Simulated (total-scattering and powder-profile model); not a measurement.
# What X-rays and neutrons weigh differently in RbCrCl₃

RbCrCl₃, monoclinic, space group C2/m (No. 12); a = 12.379 Å, b = 7.101 Å, c = 6.313 Å and β = 92.3° (computed by DFT). Both functions were computed from this structure, cut at Q = 30 Å⁻¹.

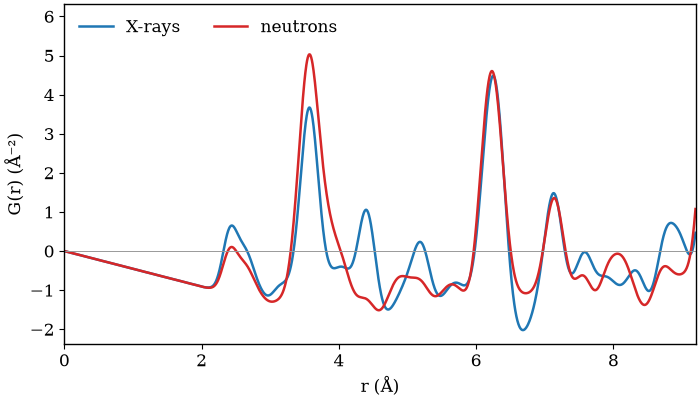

Every pair of atoms contributes at the same distance to both curves, but not with the same weight, since it counts by the product of what both atoms scatter. Rb–Rb pairs, nearest at 5.04 Å, have a weight of 2.73 with X-rays and 0.81 with neutrons (1 would be a pair of average scatterers). X-rays weigh atoms by their electrons (Rb 37, Cr 24 and Cl 17), neutrons by nuclear scattering lengths (Rb 7.1 fm, Cr 3.6 fm and Cl 9.6 fm). The structure is taken as given: this run doesn't tell whether it is the form that the compound takes at room conditions.
